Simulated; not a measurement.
# BN: a line through a two-coordinate scan

Aim: follow the energy of BN (P6_3mc, No. 186; 4 atoms in the cell) along one coordinate, strain +e along x and -e along y, with the other held at strain +e along z and -e/2 along x and y = 0.00 %.

Program: an electronic-structure code. Level of theory: DFT LDA, scalar-relativistic, plane waves, PAW. These are calculated values, not measurements.

19 further runs of the same task are left out: 19 set aside as unsound or not needed.

**What is known from experiment.**

Q: What are the lattice constants?
A: High-resolution electron microscopy of a relaxed epitaxial film on c-plane sapphire gives approximately a = 2.58 Å and c = 4.29 Å [2]. The c value is unusually long, as bulk samples usually give about 4.2 Å. Zero-point motion lengthens both constants by roughly 0.01 Å over a static calculation, but it is present in film and bulk alike and so doesn't explain the excess.

Q: How stiff is it?
A: A Young's modulus of about 860 GPa is quoted from earlier work on a millimetre-size bulk crystal of 98% purity [2]. Nanoindentation of the sapphire-supported film along [0001], to a depth of only 15 nm, gives 339 GPa [2]. The film value lies even below the modulus of sapphire, roughly 400 GPa, so the substrate alone can't explain it; defects in the film may contribute. The bulk value is the better one for comparison with a perfect crystal.

Q: When does hexagonal BN transform?
A: On compression at room temperature, a Raman frequency drops abruptly near 13 GPa, with small hysteresis [1]. The authors believe that the new phase is wurtzite, citing earlier x-ray work and calculations [1]. This onset need not match a computed enthalpy crossing.

Q: How does the Raman mode then shift?
A: It rises by about 3.8 cm⁻¹/GPa above the transition [1].

Sources

[1] "Comparative High Pressure Raman Study of Boron Nitride Nanotubes and Hexagonal Boron Nitride" (2006, arXiv:cond-mat/0603223)
[2] "Chemically stabilized epitaxial wurtzite-BN thin film" (2018, arXiv:1801.09329)

The runs below aren't set against these values.

### Step 1. The system as given

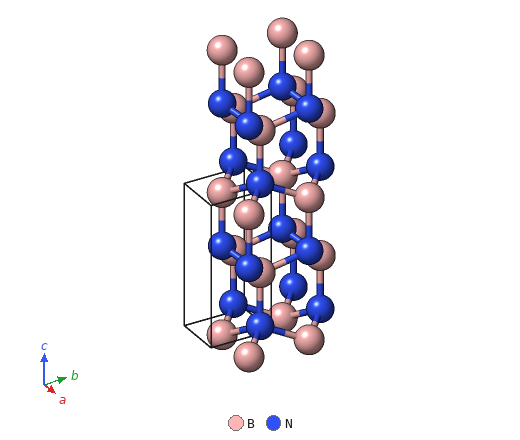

Start, viewed slightly off an axis; boron pink, nitrogen blue. 2×2×2 cells are drawn. Atoms on the faces are drawn again on the opposite ones.

As a file:

```cif
data_structure
_symmetry_space_group_name_H-M 'P6_3mc'
_symmetry_Int_Tables_number 186
_cell_length_a 2.5233
_cell_length_b 2.5233
_cell_length_c 4.1752
_cell_angle_alpha 90.000
_cell_angle_beta 90.000
_cell_angle_gamma 120.000
_cell_volume 23.02
loop_
_atom_site_label
_atom_site_type_symbol
_atom_site_symmetry_multiplicity
_atom_site_Wyckoff_symbol
_atom_site_fract_x
_atom_site_fract_y
_atom_site_fract_z
_atom_site_occupancy
B1 B 2 b 0.66667 0.33333 0.99971 1
N1 N 2 b 0.66667 0.33333 0.62529 1
```

It goes back to an entry of the Materials Project, which need not be the stable form.

It is the result of an earlier relaxation at this level (volume 5.76 Å³/atom; gap on the mesh: 4.93 eV).

### Step 2. What is varied

The energy is mapped over two homogeneous strains (x along [1 0 0], y along [1 2 0], z along [0 0 1] of the conventional cell).

- strain +e along x and -e along y: 7 values from −7.00 to 7.00 %
- strain +e along z and -e/2 along x and y: 7 values from −4.00 to 4.00 %

Relaxed at each point: the atoms inside the fixed cell. Energies count from the relaxed crystal. Points are written as (first, second).

### Step 3. Grid point (−7.00 %, 0.00 %)

input.yaml

```yaml
crystal:
  lattice:
    - [2.3466945079, 0.0, 0.0]
    - [-1.173347254, 2.3382342504, 0.0]
    - [0.0, 0.0, 4.1752150364]
  atoms:
    - { symbol: B, position: [0.6666666667, 0.3333333333, 0.999708731] }
    - { symbol: B, position: [0.3333333333, 0.6666666667, 0.499708731] }
    - { symbol: "N", position: [0.6666666667, 0.3333333333, 0.625291269] }
    - { symbol: "N", position: [0.3333333333, 0.6666666667, 0.125291269] }
basis:
  ecutwfc: 520.0
kpoints:
  mp_grid: { grid: [12, 12, 6] }
hamiltonian:
  xc: lda
  pseudopotentials: { kind: paw }
scf:
  occupations: { method: gaussian, width: 0.05 }
output:
  forces: true
  stress: true
  eigenvalues: true
relax:
  adjacent_minimum: "off"
  f_tol: 0.01
  max_steps: 30
```

On the command line:

```
> dft run input.yaml --threads 1 --pin off --max-ram 2048MiB --backend cpu --events-out ev --progress --plain --runs-dir out
```

Output, shortened:

```text
Warning: output.stress: scf.convergence.dr2_threshold = 1e-7 eV (the SCF's general default) is looser than the 4e-10 eV advised for a printed stress (1e-10 eV for each atom of the cell: 4). What an SCF threshold leaves in a stress goes as its square root, and in the free energy as the [...]
Warning: RAYON_NUM_THREADS=1 ignored (pool sized by the plan → 1); use --threads N
[...]
Pseudopotentials: kind: paw
Pseudopotential: B, paw, valence charge 3, recommended cutoff 420 eV (normal), B.paw
Pseudopotential: N, paw, valence charge 5, recommended cutoff 420 eV (normal), N.paw
Functional definition: SPW92
[...]
Crystal: 4 atoms, lattice volume = 22.910 Å³
Basis set: ecut = 520 eV, 615 PW (Γ)
Bands: 12, of which v1, the nominal top of the filled ones, is band 8 counted from 1 (7 counted from 0)
Symmetry: 4 space group operations
Space group: Cmc21 (ITA 36), of the structure as read, at distance tolerance 2.8e-5 Å
k-points: 172 of 864 (time reversal used)
[...]
SCF iter   1: F=—  HF=-1052.254656 eV  |F-HF|=—  |Δ(HF+E_count)|=         —  Δρ=1.09e-2  dr2=1.98e-2  ethr=1.77e-3  ⟨swp⟩=5.8  Hψ=11379  notcnv=0
[...]
relax step   1: F+E_penalty+E_count = -1052.24815535 eV  Δ(F+E_penalty+E_count) = +0.000e0 eV  max|allowed force component| = 4.017e-1 eV/Å  Δτ_max = 0.0000 Å  (6 SCF iters, dr2 threshold 2.50e-6 eV, accepted)
[...]
relax step   4: F+E_penalty+E_count = -1052.25665668 eV  Δ(F+E_penalty+E_count) = -1.145e-4 eV  max|allowed force component| = 1.952e-4 eV/Å  Δτ_max = 0.0020 Å  (4 SCF iters, dr2 threshold 1.45e-7 eV, accepted)
[...]
relax step   5: F+E_penalty+E_count = -1052.25665668 eV  Δ(F+E_penalty+E_count) = -1.765e-9 eV  max|allowed force component| = 1.447e-4 eV/Å  Δτ_max = 0.0000 Å  (2 SCF iters, accepted)
SCF converged after 2 iterations
Free energy (F): -1052.256657 eV
[...]
E sigma→0 (E₀):  -1052.256657 eV
Fermi energy:    14.451780 eV
[...]
--- Forces (eV/Å), atoms counted from 1 ---
  atom   1  B     -0.00000000     0.00007337     0.00006072
  atom   2  B      0.00000000    -0.00007337     0.00006072
  atom   3  N     -0.00000000     0.00014470    -0.00006254
  atom   4  N      0.00000000    -0.00014470    -0.00006254
[...]
--- Stress (GPa, compression-positive) ---
       72.391107       0.000000       0.000000
        0.000000     -54.416664       0.000000
        0.000000       0.000000      -0.796696
  P = ⅓ Tr σ = 5.7259 GPa (57.259 kbar)
--- Band table (eV; the first three rows and the last of 172) ---
  k-point 0: bands = ["-9.0380", "-4.7235", "0.3239", "8.5113", "10.3468", "10.9725", "11.2300", "12.4036", "17.4509", "20.1532", "20.6035", "21.3099"]
[...]
--- Relaxed structure (5 steps of the walk, 5 accepted, 0 SCFs on fresh bases) ---
  F+E_penalty+E_count = -1052.25665668 eV   max|allowed force component| = 1.447e-4 eV/Å
  atoms:
    - { symbol: B, position: [0.6679913706241616, 0.3359827412483233, 0.9990639737219954] }
    - { symbol: B, position: [0.3320086293758383, 0.6640172587516768, 0.4990639737219954] }
    - { symbol: N, position: [0.6623029200019425, 0.32460584000388504, 0.6259360262780046] }
    - { symbol: N, position: [0.3376970799980575, 0.6753941599961151, 0.12593602627800451] }
```

Wall time 51 s (1 thread of Arm Neoverse N1, shared host); peak memory 0.35 GiB.

The steps of the relaxation:

```
step  energy from step 1 (eV/cell)  largest force component (eV/Å)
   1                        0.0000                          0.4017
   2                       -0.0061                          0.2111
   3                       -0.0084                          0.0482
   4                       -0.0085                          0.0002
   5                       -0.0085                          0.0001
```

Step 1 is the start.

On the map this point reads 157 meV/atom.

### Step 4. Grid point (−4.67 %, 0.00 %)

Edit input.yaml of step 3 so:

```diff
@@ -2,4 +2,4 @@
   lattice:
-    - [2.3466945079, 0.0, 0.0]
-    - [-1.173347254, 2.3382342504, 0.0]
+    - [2.405488037, 0.0, 0.0]
+    - [-1.2027440185, 2.2873175607, 0.0]
     - [0.0, 0.0, 4.1752150364]
```

On the command line:

```
> dft run input.yaml --threads 1 --pin off --max-ram 2048MiB --backend cpu --events-out ev --progress --plain --runs-dir out
```

Output, shortened:

```text
Warning: output.stress: scf.convergence.dr2_threshold = 1e-7 eV (the SCF's general default) is looser than the 4e-10 eV advised for a printed stress (1e-10 eV for each atom of the cell: 4). What an SCF threshold leaves in a stress goes as its square root, and in the free energy as the [...]
Warning: RAYON_NUM_THREADS=1 ignored (pool sized by the plan → 1); use --threads N
[...]
[... 4 set-up lines as earlier in the session ...]
[...]
Crystal: 4 atoms, lattice volume = 22.973 Å³
Basis set: ecut = 520 eV, 619 PW (Γ)
Bands: 12, of which v1, the nominal top of the filled ones, is band 8 counted from 1 (7 counted from 0)
[... 2 set-up lines as earlier in the session ...]
k-points: 172 of 864 (time reversal used)
[...]
--- Forces (eV/Å), atoms counted from 1 ---
  atom   1  B      0.00000000    -0.00011898    -0.00031811
  atom   2  B      0.00000000     0.00011898    -0.00031811
  atom   3  N      0.00000000     0.00017214     0.00031165
  atom   4  N      0.00000000    -0.00017214     0.00031165
[...]
--- Stress (GPa, compression-positive) ---
       45.126242       0.000000       0.000000
        0.000000     -37.552602       0.000000
        0.000000       0.000000      -0.410995
  P = ⅓ Tr σ = 2.3875 GPa (23.875 kbar)
--- Band table (eV; the first three rows and the last of 172) ---
  k-point 0: bands = ["-9.0406", "-4.7128", "0.3209", "8.7898", "9.9439", "11.1390", "11.2272", "12.0381", "18.3587", "20.1734", "20.7367", "21.3818"]
[...]
--- Relaxed structure (4 steps of the walk, 4 accepted, 0 SCFs on fresh bases) ---
  F+E_penalty+E_count = -1052.60932742 eV   max|allowed force component| = 3.149e-4 eV/Å
  atoms:
    - { symbol: B, position: [0.6672536568218717, 0.33450731364374325, 0.9994321976668296] }
    - { symbol: B, position: [0.33274634317812835, 0.6654926863562568, 0.4994321976668298] }
    - { symbol: N, position: [0.6632829195768302, 0.3265658391536604, 0.6255678023331702] }
    - { symbol: N, position: [0.3367170804231697, 0.6734341608463396, 0.1255678023331702] }
```

Run time: 44 s. Hardware: 1 thread of Arm Neoverse N1, shared host; peak memory 0.35 GiB.

The steps of the relaxation:

| step | E - E(step 1) (eV/cell) | largest force component (eV/Å) |
| --- | --- | --- |
| 1 | 0.0000 | 0.3360 |
| 2 | -0.0034 | 0.1878 |
| 3 | -0.0050 | 0.0213 |
| 4 | -0.0050 | 0.0003 |

Step 1 is the start.

That is 68 meV/atom from the zero.

### Step 5. Variant: xc_grid 2, xc pbe, ecutwfc left out

input.yaml

```yaml
crystal:
  lattice:
    - [2.405488037, 0.0, 0.0]
    - [-1.2027440185, 2.2873175607, 0.0]
    - [0.0, 0.0, 4.1752150364]
  atoms:
    - { symbol: B, position: [0.6672536568, 0.3345073136, 0.9994321977] }
    - { symbol: B, position: [0.3327463432, 0.6654926864, 0.4994321977] }
    - { symbol: "N", position: [0.6632829196, 0.3265658392, 0.6255678023] }
    - { symbol: "N", position: [0.3367170804, 0.6734341608, 0.1255678023] }
basis:
  xc_grid: 2
kpoints:
  mp_grid: { grid: [12, 12, 6] }
hamiltonian:
  xc: pbe
  pseudopotentials: { kind: paw }
scf:
  occupations: { method: gaussian, width: 0.05 }
output:
  forces: true
  eigenvalues: true
  stress: true
```

On the command line:

```
> dft run input.yaml --threads 1 --pin off --max-ram 2048MiB --backend cpu --events-out ev --progress --plain --runs-dir out
```

Output, shortened:

```text
Warning: RAYON_NUM_THREADS=1 ignored (pool sized by the plan → 1); use --threads N
[...]
[... 3 set-up lines as earlier in the session ...]
Functional definition: PBE
[...]
Crystal: 4 atoms, lattice volume = 22.973 Å³
Basis set: ecut = 420 eV, 435 PW (Γ), exchange–correlation on 36×36×60 points (8 copies of the dense FFT grid, shifted against one another)
Bands: 12, of which v1, the nominal top of the filled ones, is band 8 counted from 1 (7 counted from 0)
[... 2 set-up lines as earlier in the session ...]
k-points: 172 of 864 (time reversal used)
[...]
SCF iter   1: F=—  HF=-1084.165385 eV  |F-HF|=—  |Δ(HF+E_count)|=         —  Δρ=3.92e-3  dr2=1.74e-3  ethr=1.77e-3  ⟨swp⟩=5.8  Hψ=11360  notcnv=0
[...]
SCF iter   6: F=-1084.165653 eV  HF=-1084.165653 eV  |F-HF|=2.61e-10  |Δ(HF+E_count)|=   1.62e-8  Δρ=9.41e-7  dr2=7.81e-11  ethr=6.01e-11  ⟨swp⟩=1.4  Hψ=6202  notcnv=0
[...]
SCF converged after 6 iterations
Free energy (F): -1084.165653 eV
[...]
E sigma→0 (E₀):  -1084.165653 eV
Fermi energy:    14.620934 eV
[...]
--- Forces (eV/Å), atoms counted from 1 ---
  atom   1  B      0.00000000    -0.02121521    -0.00909600
  atom   2  B      0.00000000     0.02121521    -0.00909600
  atom   3  N      0.00000000    -0.04104723     0.00909727
  atom   4  N      0.00000000     0.04104723     0.00909727
[...]
--- Stress (GPa, compression-positive) ---
       60.108377       0.000000       0.000000
        0.000000     -23.334042       0.000000
        0.000000       0.000000      13.844124
  P = ⅓ Tr σ = 16.8728 GPa (168.728 kbar)
--- Band table (eV; the first three rows and the last of 172) ---
  k-point 0: bands = ["-8.9425", "-4.6753", "0.5965", "9.0574", "10.2079", "11.3977", "11.4897", "12.2961", "18.7056", "20.5554", "21.1302", "21.6476"]
[...]
```

Wall time 7.2 s (1 thread of Arm Neoverse N1, shared host); peak memory 0.32 GiB.

```tsv
run	ending	energy change	pressure (GPa)	gap (eV)	force (eV/Å)	cycles	time
step 4	converged	-	2.4	4.43	0.00	-	44 s
variant	converged	not comparable	16.9	4.65	0.04	6	7.2 s
```

Total energies don't compare across a change of functional; the pressure goes from 2.4 to 16.9 GPa, the gap on the mesh goes from 4.43 to 4.65 eV and the largest force goes from 0.00 to 0.04 eV/Å. The numerical grids and cutoff changed too.

(Part 1 of 2 ends here.)
